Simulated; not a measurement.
# Monolayer MgCl2 in a field along the normal: induced dipole (PBEsol)

A gate puts a field across monolayer MgCl2. How large is the induced dipole, and what happens to the gap?

All values are computed: unnamed code, PBEsol, plane waves, no spin–orbit coupling; sawtooth field with a dipole correction, atoms held at their zero-field places, cell area 15.47 Å². The field is the one in the vacuum. Energy changes count from the zero-field run.

```
field (V/Å)  dipole (e·Å)  energy change (meV)  gap on the path (eV)
       0.05         0.014                 -0.3                  5.25
        0.1         0.028                 -1.4                  5.23
        0.2         0.056                 -5.6                  5.18
        0.3             ?                    ?                     ?
        0.4         0.112                -22.3                  5.05
```

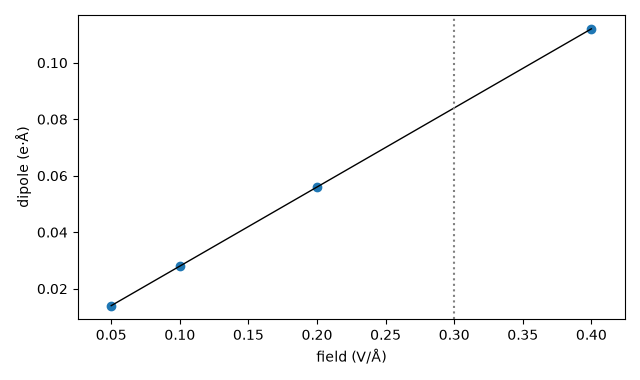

The shown rows (points), the fit (line) and the place of the withheld row (dotted).

**Fit.** A least-squares line through the shown values, as rounded, is dipole = 0.000 + 0.28 × field (V/Å); it misses them by 0.000 e·Å at most. The fit misses the rows by 0.000 e·Å on average, and their plain mean by 0.032 e·Å, so the fit does better. The slope is the electronic polarisability of the cell, α = 0.28 e·Å²/V. It also sets the energy, −αF²/2 for a sheet without a dipole of its own: -22.4 meV at 0.4 V/Å. From the weakest to the strongest field the gap on the path changes by -0.20 eV.

**The withheld row.** The prediction is 0.000 + 0.28 × (0.3) = 0.084 e·Å. The run gave dipole 0.084 e·Å, energy change -12.5 meV, gap on the path 5.12 eV. The miss in dipole is +0.000 e·Å, within the scatter of the fitted rows. The mean of the shown rows would have missed by +0.031 e·Å.

Ions don't move, so the lattice part of the screening is missing; semilocal functionals overestimate polarisabilities somewhat.

Measured cost of this study's runs, whether or not they are used above (MgCl2, 3 atoms, cutoff 420 eV), all on 4 threads of Arm Neoverse V2, shared host:

| run | level | k-mesh | runs | wall time |
| --- | --- | --- | --- | --- |
| relaxation of atoms | PBEsol+D3(BJ) | 6×6×1 | 1 | 2.9 s |
| SCF, states at listed k-points and DOS | PBEsol | 8×8×1 | 1 | 6.4 s |
| SCF and bands | PBEsol | 8×8×1 | 5 | 7.7 to 8.2 s each |

[Logs are printed without paths, hosts, clocks, repeated set-up lines and the standing remarks that a program may print on its own settings, such as how far it seeks lower states.]
